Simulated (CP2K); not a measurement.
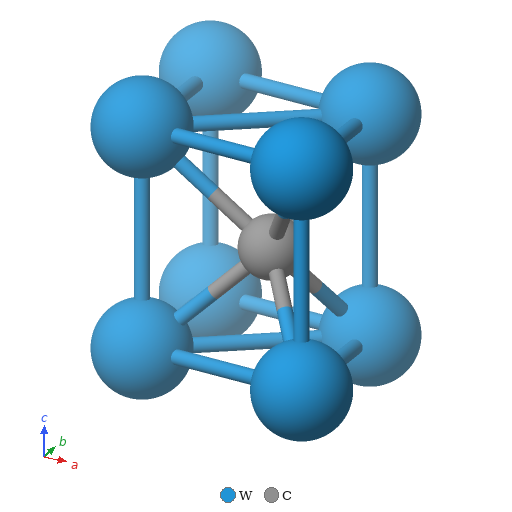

System: WC, space group P-6m2 (No. 187). The picture shows the conventional cell.

Structure:
```yaml
crystal:
  lattice:
    - [2.90650, 0.00000, 0.00000]
    - [-1.45325, 2.51710, 0.00000]
    - [0.00000, 0.00000, 2.83660]
  atoms:
    - { symbol: W, position: [0.00000, 0.00000, 0.00000] }
    - { symbol: C, position: [0.66667, 0.33333, 0.50000] }
```

Calculation (CP2K 2026.2): DFT in Gaussian orbitals with a plane-wave density, no spin polarisation; energies at scaled volumes of the given cell, shape and fractions fixed, counted from the fit's minimum, third-order Birch-Murnaghan fit. Level: PBE.

k mesh 10×10×9; occupations Fermi–Dirac; smearing width 0.05 eV; potentials GTH PBE with UZH TZVP basis; density cutoff 6123 eV; program settings ngrids 4, basis sets W TZVP-MOLOPT-PBE-GTH-q14, basis sets C TZVP-MOLOPT-PBE-GTH-q4, cutoff ry 450 Ry, rel cutoff ry 60 Ry.

Predict the energy against volume. The volume takes the values 9.75, 9.96, 10.17, 10.38, 10.58, 10.79, 11.00 Å³/atom.

A third-order Birch–Murnaghan fit gives V0 = 10.45 Å³/atom, B0 = 391 GPa and B′ = 4.3. The energy is 63.29 meV/atom at volume 9.75 Å³/atom and 32.49 meV/atom at 11.00 Å³/atom; the lowest computed point is at volume 10.38 Å³/atom (0.59 meV/atom), and no other minimum shows.

| volume (Å³/atom) | energy (meV/atom) |
| --- | --- |
| 9.75 | 63.29 |
| 9.96 | 29.95 |
| 10.17 | 9.47 |
| 10.38 | 0.59 |
| 10.58 | 2.14 |
| 10.79 | 13.09 |
| 11.00 | 32.49 |

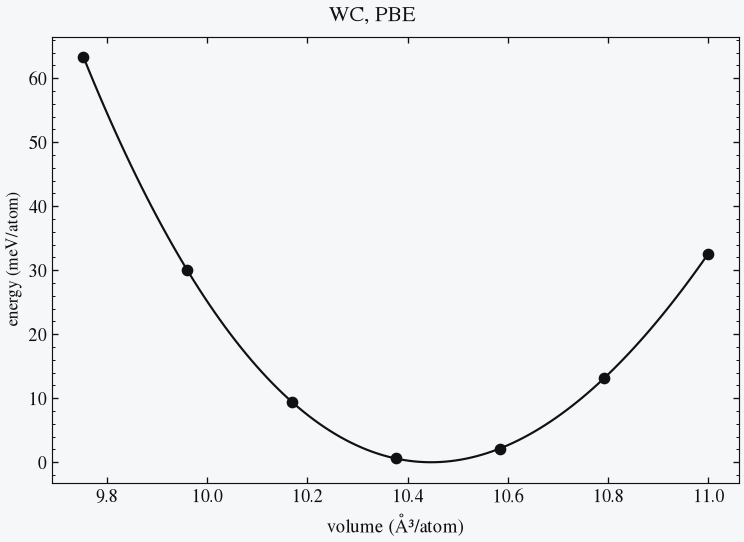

Caveats: shape and atomic fractions are frozen while scaling, which makes layered, chain and framework solids too stiff.

The PBE equation of state behind this (2 atoms in its input) took 11 min of wall time on one thread of Arm Neoverse V1. The host was shared with other jobs.
